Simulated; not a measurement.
Geometry relaxation of IrRu2

System: IrRu2 (Fm-3m, 3 atoms in the cell).
Method: DFT PBEsol, scalar-relativistic, plane waves, PAW, no spin polarisation.

The structure was made by swapping elements on the sites of another compound; it need not be a known phase. It belongs to a series of runs on one base structure; here: Sn -> Ru on all its sites, cell and atoms relaxed. Figures and captions count atoms from 1; the log counts them from 0 in places.

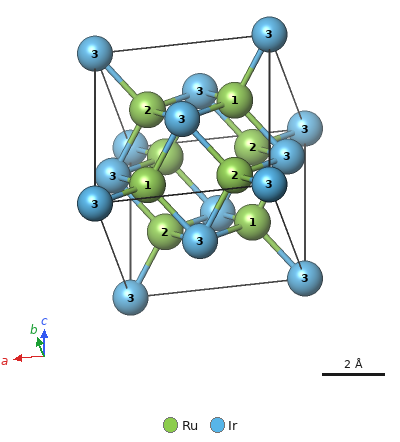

Fig. 1: The input geometry (ball-and-stick view of the cell 4 times as large as that of the calculation, set on its symmetry axes, seen at an oblique angle; atoms are numbered from 1 in the order of the input). An atom can appear more than once, as a periodic image. Near neighbours in the periodic cell (some may lie outside the picture): Ru has 4 Ir at 2.51 Å; Ir has 8 Ru at 2.51 Å.

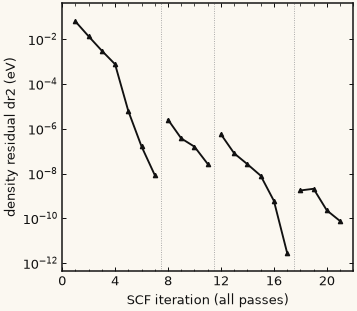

Fig. 2: Convergence of the self-consistent field: density residual dr2 against the SCF iteration. The dotted lines part the SCF passes of the relaxation: geometry steps, rejected trials and re-solves on a re-selected basis. The passes take 7, 4, 6 and 4 iterations.

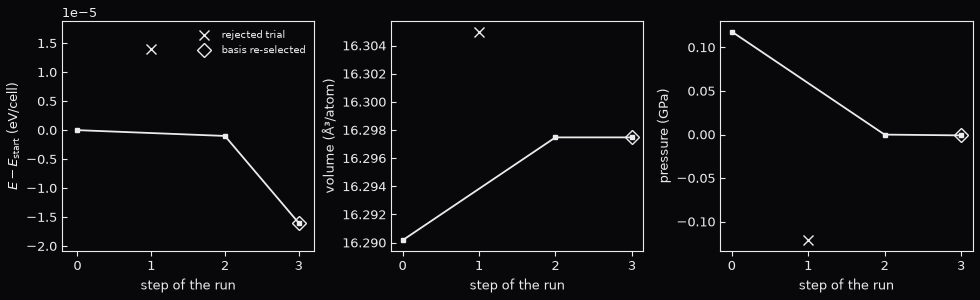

Fig. 3: Progress of the relaxation, step by step (the first geometry is step 0 here and step 1 in the log). The energy falls by next to nothing (0.0 meV per cell of the calculation) in 2 geometry steps. All forces vanish by symmetry, so only the cell relaxes. Pressure: 0.12 GPa at the start and 0.00 GPa at the end. The line search rejected the trial step at point 1 (counted from 0) and went back. The atoms keep their places (all moves are under 0.005 Å). The lattice vectors keep their values. The space group stays Fm-3m (No. 225). A last SCF at the same geometry on a re-selected plane-wave basis shifts the energy by next to nothing (0.0 meV per cell of the calculation).

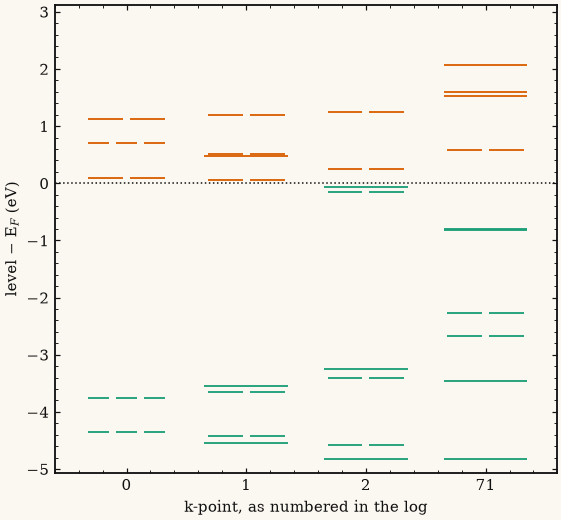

Fig. 4: Kohn–Sham levels near the Fermi level (dotted) at the few k-points that the log prints; levels within 0.02 eV of each other stand side by side. The system is metallic on the full mesh.

The input that produced these results follows, with the program's output.

### The input
```yaml
crystal:
  lattice:
    - [0.0, 2.9018323648, 2.9018323648]
    - [2.9018323648, 0.0, 2.9018323648]
    - [2.9018323648, 2.9018323648, 0.0]
  atoms:
    - { symbol: Ru, position: [0.25, 0.25, 0.25] }
    - { symbol: Ru, position: [0.75, 0.75, 0.75] }
    - { symbol: Ir, position: [0.0, 0.0, 0.0] }
basis:
  ecutwfc: 420
kpoints:
  mp_grid: { grid: [12, 12, 12] }
hamiltonian:
  xc: pbesol
scf:
  occupations: { method: gaussian, width: 0.1 }
output:
  forces: true
  stress: true
  eigenvalues: true
relax:
  adjacent_minimum: "off"
  f_tol: 0.01
  max_steps: 60
  cell: { stress_tol: 0.1 }
```

Launched with:
```bash
dft run input.yaml --threads 1 --pin off --max-ram 2560MiB --backend cpu --events-out ev --progress --plain --runs-dir out
```

### Log
```
Engine: dft, x86_64-unknown-linux-gnu
Pseudopotentials: kind: paw
Pseudopotential: Ru, paw, valence charge 16, recommended cutoff 420 eV (normal), Ru.paw
Pseudopotential: Ir, paw, valence charge 17, recommended cutoff 420 eV (normal), Ir.paw
Functional definition: PBEsol
  exchange = pbesol_x
  correlation = pbesol_c
Crystal: 3 atoms, lattice volume = 48.871 Å³
Basis set: ecut = 420 eV, 941 PW (Γ), exchange–correlation on 60×60×60 points (8 copies of the dense FFT grid, shifted against one another)
Bands: 30, of which v1, the nominal top of the filled ones, is band 25 counted from 1 (24 counted from 0)
Symmetry: 48 space group operations
Space group: Fm-3m (ITA 225), of the structure as read, at distance tolerance 3.7e-5 Å
k-points: 72 of 1728
Non-local potential: Ru, projectors of the file, l = 0: 3, l = 1: 2, l = 2: 2, l = 3: 1
Non-local potential: Ir, projectors of the file, l = 0: 3, l = 1: 2, l = 2: 2, l = 3: 1
PAW form: soft (Blöchl's): semilocal exchange-correlation on the pseudo side does not see the compensation charge
PAW frozen core: Ru, regenerated for the run's functional, and the local potential with it (the file was generated under x = pbe(κ = 0.804, μ = 0.2195149727645171), c = pbe(β = 0.06672455060314922))
PAW frozen core: Ir, regenerated for the run's functional, and the local potential with it (the file was generated under x = pbe(κ = 0.804, μ = 0.2195149727645171), c = pbe(β = 0.06672455060314922))
PAW one-centre angular grid: Ru, 590 points (default); XC on 64 Gauss nodes
PAW one-centre angular grid: Ir, 590 points (default); XC on 64 Gauss nodes
Initial density: superposition of atomic densities (neutral atoms: chi_scale 0, normalization atom), corrected by the library's trained network
Initial wavefunctions: pseudopotential atomic-orbital guess
Functional: x = pbesol(κ = 0.804, μ = 0.12345679012345678), c = pbesol(β = 0.046)
SCF iter   1: F=—  HF=-23429.548848 eV  |F-HF|=—  |Δ(HF+E_count)|=         —  Δρ=1.31e-2  dr2=6.30e-2  ethr=1.77e-3  ⟨swp⟩=5.8  Hψ=7905  notcnv=0
preconditioner: auto → LDOS  [metal: Δε(μ)=0.004 eV  Ē_g=5.629 eV  σ=0.100 eV  W_gap=0.02  n_scr=14 (ndim 8)  ℏωp=26.6 eV  f_vac=0.014  D(μ)=6.41/eV (n_scr^D=112)  β→1.0]
SCF iter   2: F=—  HF=-23429.542011 eV  |F-HF|=—  |Δ(HF+E_count)|=   6.84e-3  Δρ=6.05e-3  dr2=1.36e-2  ethr=1.29e-4  ⟨swp⟩=2.2  Hψ=4440  notcnv=0  defer=25
SCF iter   3: F=—  HF=-23429.538475 eV  |F-HF|=—  |Δ(HF+E_count)|=   3.54e-3  Δρ=2.09e-3  dr2=3.08e-3  ethr=2.78e-5  ⟨swp⟩=2.0  Hψ=3702  notcnv=0  defer=25
SCF iter   4: F=—  HF=-23429.538136 eV  |F-HF|=—  |Δ(HF+E_count)|=   3.40e-4  Δρ=9.82e-4  dr2=7.67e-4  ethr=6.28e-6  ⟨swp⟩=1.0  Hψ=2135  notcnv=0  defer=25
SCF iter   5: F=—  HF=-23429.538049 eV  |F-HF|=—  |Δ(HF+E_count)|=   8.73e-5  Δρ=1.03e-4  dr2=6.24e-6  ethr=1.56e-6  ⟨swp⟩=1.1  Hψ=2146  notcnv=0  defer=25
SCF iter   6: F=—  HF=-23429.538045 eV  |F-HF|=—  |Δ(HF+E_count)|=   3.74e-6  Δρ=1.71e-5  dr2=1.63e-7  ethr=1.27e-8  ⟨swp⟩=2.0  Hψ=3189  notcnv=0  defer=23
SCF iter   7: F=-23429.538045 eV  HF=-23429.538045 eV  |F-HF|=6.16e-9  |Δ(HF+E_count)|=   1.70e-8  Δρ=3.39e-6  dr2=8.56e-9  ethr=2.04e-10  ⟨swp⟩=6.0  Hψ=8086  notcnv=0
SCF 1 converged in 7 iterations: F = -23429.538045 eV  dr2 = 8.56e-9
  greatest PAW one-centre occupation: 1.000 electrons in one spin orbital (limit 2), on the Ir atom at site 2 (counted from 0), in its partial waves of l = 0
relax step   1: F+E_penalty+E_count = -23429.53804487 eV  Δ(F+E_penalty+E_count) = +0.000e0 eV  max|allowed force component| = 1.234e-17 eV/Å  Δτ_max = 0.0000 Å  P = +0.118 GPa  Ω = 48.871 Å³  (7 SCF iters, dr2 threshold 1.00e-7 eV, accepted)
Crystal: 3 atoms, lattice volume = 48.915 Å³
Initial density: handed on by an earlier stage of this run
Initial wavefunctions: those handed on with the density
iter 1 solved again at ethr=4.90e-9 eV; its pass at ethr=3.10e-3 eV (dr2=2.40e-6 eV) is discarded
SCF iter   1: F=—  HF=-23429.538031 eV  |F-HF|=—  |Δ(HF+E_count)|=         —  Δρ=7.19e-5  dr2=2.56e-6  ethr=4.90e-9  ⟨swp⟩=2.0  Hψ=9496  notcnv=0
preconditioner: auto → LDOS  [metal: Δε(μ)=0.007 eV  Ē_g=5.605 eV  σ=0.100 eV  W_gap=0.04  n_scr=14 (ndim 8)  ℏωp=26.5 eV  f_vac=0.014  D(μ)=6.49/eV (n_scr^D=112)  β→1.0]
SCF iter   2: F=—  HF=-23429.538031 eV  |F-HF|=—  |Δ(HF+E_count)|=   1.89e-7  Δρ=2.92e-5  dr2=3.72e-7  ethr=4.90e-9  ⟨swp⟩=2.0  Hψ=2973  notcnv=0
SCF iter   3: F=—  HF=-23429.538031 eV  |F-HF|=—  |Δ(HF+E_count)|=   3.89e-8  Δρ=1.62e-5  dr2=1.59e-7  ethr=7.59e-10  ⟨swp⟩=2.6  Hψ=3887  notcnv=0
SCF iter   4: F=-23429.538031 eV  HF=-23429.538031 eV  |F-HF|=2.38e-8  |Δ(HF+E_count)|=   2.48e-8  Δρ=6.15e-6  dr2=2.69e-8  ethr=7.11e-11  ⟨swp⟩=3.0  Hψ=9154  notcnv=0
SCF 2 converged in 4 iterations: F = -23429.538031 eV  dr2 = 2.69e-8
relax step   2: F+E_penalty+E_count = -23429.53803082 eV  Δ(F+E_penalty+E_count) = +1.405e-5 eV  max|allowed force component| = 1.850e-17 eV/Å  Δτ_max = 0.0000 Å  P = -0.121 GPa  Ω = 48.915 Å³  energy of the carried Pulay correction = -1.354e-5 eV  (4 SCF iters, dr2 threshold 3.49e-8 eV, rejected (line search))
Crystal: 3 atoms, lattice volume = 48.892 Å³
iter 1 solved again at ethr=1.03e-9 eV; its pass at ethr=3.10e-3 eV (dr2=5.06e-7 eV) is discarded
SCF iter   1: F=—  HF=-23429.538046 eV  |F-HF|=—  |Δ(HF+E_count)|=         —  Δρ=3.69e-5  dr2=5.69e-7  ethr=1.03e-9  ⟨swp⟩=2.0  Hψ=9498  notcnv=0
preconditioner: auto → LDOS  [metal: Δε(μ)=0.007 eV  Ē_g=5.608 eV  σ=0.100 eV  W_gap=0.04  n_scr=14 (ndim 8)  ℏωp=26.6 eV  f_vac=0.014  D(μ)=6.49/eV (n_scr^D=112)  β→1.0]
SCF iter   2: F=—  HF=-23429.538046 eV  |F-HF|=—  |Δ(HF+E_count)|=   3.49e-8  Δρ=1.46e-5  dr2=8.02e-8  ethr=1.03e-9  ⟨swp⟩=2.0  Hψ=3014  notcnv=0
SCF iter   3: F=—  HF=-23429.538046 eV  |F-HF|=—  |Δ(HF+E_count)|=   1.30e-8  Δρ=6.64e-6  dr2=2.62e-8  ethr=1.64e-10  ⟨swp⟩=2.0  Hψ=3686  notcnv=0
SCF iter   4: F=—  HF=-23429.538046 eV  |F-HF|=—  |Δ(HF+E_count)|=   3.78e-9  Δρ=3.19e-6  dr2=8.08e-9  ethr=5.34e-11  ⟨swp⟩=1.2  Hψ=2518  notcnv=0
SCF iter   5: F=—  HF=-23429.538046 eV  |F-HF|=—  |Δ(HF+E_count)|=  9.79e-10  Δρ=9.24e-7  dr2=6.06e-10  ethr=1.65e-11  ⟨swp⟩=1.1  Hψ=2166  notcnv=0
SCF iter   6: F=-23429.538046 eV  HF=-23429.538046 eV  |F-HF|=0.00e0  |Δ(HF+E_count)|=  7.28e-11  Δρ=7.27e-8  dr2=2.87e-12  ethr=1.00e-12  ⟨swp⟩=4.6  Hψ=7012  notcnv=0
SCF 3 converged in 6 iterations: F = -23429.538046 eV  dr2 = 2.87e-12
relax step   3: F+E_penalty+E_count = -23429.53804626 eV  Δ(F+E_penalty+E_count) = -1.389e-6 eV  max|allowed force component| = 9.406e-17 eV/Å  Δτ_max = 0.0000 Å  P = -0.000 GPa  Ω = 48.892 Å³  energy of the carried Pulay correction = -6.673e-6 eV  (6 SCF iters, accepted)
Initial wavefunctions: pseudopotential atomic-orbital guess (no wavefunctions were taken with the density)
iter 1 solved again at ethr=1.58e-7 eV; its pass at ethr=3.10e-3 eV (dr2=7.74e-5 eV) is discarded
SCF iter   1: F=—  HF=-23429.538067 eV  |F-HF|=—  |Δ(HF+E_count)|=         —  Δρ=2.59e-6  dr2=1.76e-9  ethr=1.58e-7  ⟨swp⟩=3.4  Hψ=13899  notcnv=0
eigensolver tolerance schedule: the retry pair's looser diagonalisation over-reported the residual by 43998.97 of it (diagonalisation noise at an unbounded share of the residual, at the tolerance the schedule requests for it); recorded, not acted on — ethr = c·dr2/N_el stays at c = 1.0e-1
SCF iter   2: F=—  HF=-23429.538061 eV  |F-HF|=—  |Δ(HF+E_count)|=   5.70e-6  Δρ=2.09e-6  dr2=2.09e-9  ethr=3.59e-12  ⟨swp⟩=3.9  Hψ=6139  notcnv=0
SCF iter   3: F=—  HF=-23429.538061 eV  |F-HF|=—  |Δ(HF+E_count)|=  5.46e-10  Δρ=6.28e-7  dr2=2.27e-10  ethr=3.59e-12  ⟨swp⟩=2.0  Hψ=2996  notcnv=0
SCF iter   4: F=-23429.538061 eV  HF=-23429.538061 eV  |F-HF|=5.46e-11  |Δ(HF+E_count)|=  3.27e-11  Δρ=3.46e-7  dr2=7.57e-11  ethr=1.00e-12  ⟨swp⟩=5.1  Hψ=7613  notcnv=0
SCF 4 converged in 4 iterations: F = -23429.538061 eV  dr2 = 7.57e-11
relax step   4: F+E_penalty+E_count = -23429.53806086 eV  Δ(F+E_penalty+E_count) = -1.461e-5 eV  max|allowed force component| = 7.479e-17 eV/Å  Δτ_max = 0.0000 Å  P = -0.001 GPa  Ω = 48.892 Å³  stress off target by 9.99e-4 GPa  SCF on the basis re-selected at this cell (its energy is not comparable with the rows above)  (4 SCF iters)
basis re-selected at this cell: Δ(F+E_penalty+E_count) = -1.461e-5 eV, ΔP = -0.001 GPa vs the last step (what re-selecting the basis moved, of the pressure what is left beyond the Pulay correction that the steps carried, after the strain that the cell walked since its last selection, with what the two solves' SCF thresholds leave and, on support functions, any second-order correction that the steps lacked; it is no measure of the basis error at this ecutwfc). This SCF's stress stands 9.99e-4 GPa from its target on what of the cell is left free (relax.cell.stress_tol is 1.00e-1 GPa) and its largest allowed force component is 7.48e-17 eV/Å (relax.f_tol is 1.00e-2 eV/Å): within both
SCF converged after 4 iterations
Free energy (F): -23429.538061 eV
Harris-Foulkes:  -23429.538061 eV  (|F-HF|=5.46e-11)
Internal energy: -23429.505628 eV  (E = F + TS)
E sigma→0 (E₀):  -23429.521845 eV
Entropy (-TS):   -0.032433 eV (-10.811 meV/atom)
Fermi energy:    19.729812 eV
--- Per-component energies (eV) ---
  E_band       = -408.984680
  E_kinetic    = 1648.815716
  E_local      = -4602.129519  (includes V_loc(G=0)·N_el)
  E_nonlocal   = 769.326558
  E_hartree    = 1614.922171
  E_xc         = -642.776722
  E_vxc        = -773.528618  (∫ρ·V_xc dr)
  E_paw        = -15888.873139  (= ΣΔE_a)
  E_vpaw       = -681.312154  (= ΣTr[D̂ρ^β])
  E_aug_tail   = -0.000344  (compensation charges beyond the density's cutoff)
  E_ewald      = -6329.562226
  E_core_change = 0.771877  (= ΣΔE_core)
  E_smearing   = -0.032433  (= −TS)
  E_closure    = 0.000000  (closes the sum)
  Σ components = -23429.538061   (vs F -23429.538061, Δ=0.00e0)
--- Forces (eV/Å), atoms counted from 1 ---
  atom   1  Ru     0.00000000     0.00000000     0.00000000
  atom   2  Ru    -0.00000000    -0.00000000    -0.00000000
  atom   3  Ir     0.00000000     0.00000000     0.00000000
  max |Σ_I F_I| component: 1.85e-17 eV/Å
--- Stress (GPa, compression-positive) ---
       -0.000999       0.000000      -0.000000
       -0.000000      -0.000999       0.000000
       -0.000000       0.000000      -0.000999
  P = ⅓ Tr σ = -0.0010 GPa (-0.010 kbar)
--- Band table (eV; the first three rows and the last of 72) ---
  k-point 0: bands = ["-73.4171", "-53.0116", "-52.9454", "-30.2765", "-30.2765", "-30.2765", "-23.1293", "-23.1293", "-23.1293", "-22.8905", "-22.8905", "-22.8905", "11.5569", "13.7446", "13.7446", "15.3827", "15.3827", "15.3827", "15.9712", "15.9712", "15.9712", "19.8165", "19.8165", "20.4276", "20.4276", "20.4276", "20.8482", "20.8482", "27.8950", "30.5694"]
  k-point 1: bands = ["-73.4171", "-53.0106", "-52.9466", "-30.2769", "-30.2769", "-30.2763", "-23.1250", "-23.1250", "-23.1230", "-22.8977", "-22.8943", "-22.8943", "11.6718", "13.7993", "13.7993", "15.1909", "15.3021", "15.3021", "16.0823", "16.0823", "16.1743", "19.7801", "19.7801", "20.2088", "20.2500", "20.2500", "20.9215", "20.9215", "27.9798", "29.2854"]
  k-point 2: bands = ["-73.4171", "-53.0075", "-52.9499", "-30.2780", "-30.2780", "-30.2754", "-23.1126", "-23.1126", "-23.1058", "-22.9174", "-22.9054", "-22.9054", "12.0032", "13.9592", "13.9592", "14.9131", "15.1450", "15.1450", "16.3276", "16.3276", "16.4760", "19.5823", "19.5823", "19.6609", "19.9855", "19.9855", "20.9841", "20.9841", "27.1735", "28.5464"]
  k-point 71: bands = ["-73.4168", "-52.9795", "-52.9795", "-30.2897", "-30.2745", "-30.2745", "-23.1690", "-23.1227", "-23.0010", "-23.0010", "-22.8818", "-22.8765", "14.0046", "14.0046", "14.3312", "14.3700", "14.8998", "16.2745", "17.0658", "17.0658", "17.4609", "17.4609", "18.9104", "18.9366", "20.3064", "20.3064", "21.2540", "21.3246", "21.8014", "22.9060"]
--- Relaxed structure (3 steps of the walk, 2 accepted, 1 SCFs on fresh bases) ---
  F+E_penalty+E_count = -23429.53806086 eV   max|allowed force component| = 7.479e-17 eV/Å   (the final SCF, on the basis selected at the relaxed cell)
  cell:  # Å, volume = 48.8924 Å³
    - [4.076297626316472e-34, 2.9022661927256297, 2.9022661927256297]
    - [2.9022661927256297, 1.019074406579118e-34, 2.9022661927256297]
    - [2.9022661927256297, 2.9022661927256297, 1.019074406579118e-34]
  atoms:
    - { symbol: Ru, position: [0.25, 0.25, 0.25] }
    - { symbol: Ru, position: [0.75, 0.75, 0.75] }
    - { symbol: Ir, position: [-1.9084095154438398e-36, -4.59818670041846e-35, -1.658515892100816e-35] }
```

### Trajectory as extended XYZ (Å, eV, eV/Å), 4 frames, from step=1 to step=4
```
3
Lattice="0.0000 2.9018 2.9018 2.9018 0.0000 2.9018 2.9018 2.9018 0.0000" Properties=species:S:1:pos:R:3:forces:R:3 step=1 energy=-23429.53805 pressure_GPa=0.12
Ru    1.4509    1.4509    1.4509    0.0000   0.0000   0.0000
Ru    4.3527    4.3527    4.3527    0.0000   0.0000   0.0000
Ir    0.0000    0.0000    0.0000    0.0000   0.0000   0.0000
3
Lattice="0.0000 2.9027 2.9027 2.9027 0.0000 2.9027 2.9027 2.9027 0.0000" Properties=species:S:1:pos:R:3:forces:R:3 step=2 energy=-23429.53803 pressure_GPa=-0.12 accepted=F
Ru    1.4514    1.4514    1.4514    0.0000   0.0000   0.0000
Ru    4.3541    4.3541    4.3541    0.0000   0.0000   0.0000
Ir    0.0000    0.0000    0.0000    0.0000   0.0000   0.0000
3
Lattice="0.0000 2.9023 2.9023 2.9023 0.0000 2.9023 2.9023 2.9023 0.0000" Properties=species:S:1:pos:R:3:forces:R:3 step=3 energy=-23429.53805 pressure_GPa=-0.00
Ru    1.4511    1.4511    1.4511    0.0000   0.0000   0.0000
Ru    4.3534    4.3534    4.3534    0.0000   0.0000   0.0000
Ir    0.0000    0.0000    0.0000    0.0000   0.0000   0.0000
3
Lattice="0.0000 2.9023 2.9023 2.9023 0.0000 2.9023 2.9023 2.9023 0.0000" Properties=species:S:1:pos:R:3:forces:R:3 step=4 energy=-23429.53806 pressure_GPa=-0.00
Ru    1.4511    1.4511    1.4511    0.0000   0.0000   0.0000
Ru    4.3534    4.3534    4.3534    0.0000   0.0000   0.0000
Ir    0.0000    0.0000    0.0000    0.0000   0.0000   0.0000
```

### Summary

- outcome: converged
- space group (tolerance 0.01 Å): Fm-3m (225)
- electrons treated: 49
- free energy: −23429.5381 eV
- Fermi energy: 19.730 eV
- gap on the k-point mesh: none (metallic)
- pressure: 0.00 GPa
- final volume: 48.89 Å³
- largest force (length of the vector) at the end: under 0.001 eV/Å
- final cell: a = 4.104 Å, b = 4.104 Å, c = 4.104 Å, α = 60.00°, β = 60.00°, γ = 60.00°
- hardware: 1 thread of Intel Xeon @ 2.50GHz (Skylake/Cascade Lake), 16 GiB of memory available, shared host
- wall time: 19 s
- peak memory: 0.47 GiB

### Remarks

Spin–orbit coupling is left out, which matters for Ir.
